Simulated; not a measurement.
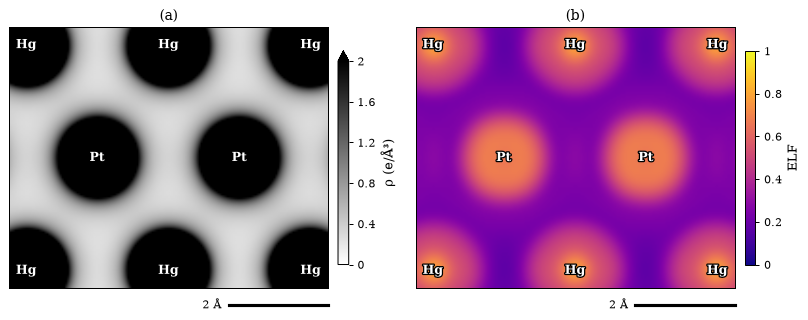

Figure 1: HgPt. (a) valence charge density (pseudo); (b) ELF on the (011̄) plane of the conventional cell.

Space group P4/mmm; computed pressure about 42 GPa in this cell.

Level of theory: DFT LDA, scalar-relativistic, plane waves, PAW.

Core electrons are frozen (PAW), and the valence fields are smoothed inside the atomic spheres.

```xyz
2
Lattice="2.8644 0.0000 0.0000 0.0000 2.8644 0.0000 0.0000 0.0000 3.5315" Properties=species:S:1:pos:R:3 pbc="T T T"
Hg    0.0000    0.0000    0.0000
Pt    1.4322    1.4322    1.7657
```

### What do the fields say about this system?

- The plane passes through Hg and Pt nuclei.
- Hg–Pt (2.69 Å): ρ is about 0.42 e/Å³ halfway; the ELF is about 0.25 at the midpoint: no shared electron pair shows on this line.
- Hg–Hg (2.86 Å): the density is about 0.29 e/Å³ at the midpoint; the ELF is about 0.15 at the midpoint; no shared electron pair shows on this line.
- Pt–Pt (2.86 Å): the density is about 0.34 e/Å³ at the midpoint; the ELF is about 0.30 at the midpoint; no localised pair shows between them.
- Between the atoms the lowest density in this plane is 0.26 e/Å³.
- The features right at Hg and Pt lie inside the PAW spheres, where the map follows smoothed inner orbitals and isn't to be read closely.

### Does the calculation give a band gap?

It is gapless in this calculation (a metal or semimetal).

The LDA single point behind this (2 atoms in its input) took 9.7 s on one thread of Arm Neoverse V2, with a peak memory of 0.42 GiB. The command was `dft run input.yaml --threads 1 --pin off --max-ram 2048MiB --backend cpu --events-out ev --progress --plain --runs-dir out`. The host was shared with other jobs. The program was a development build.
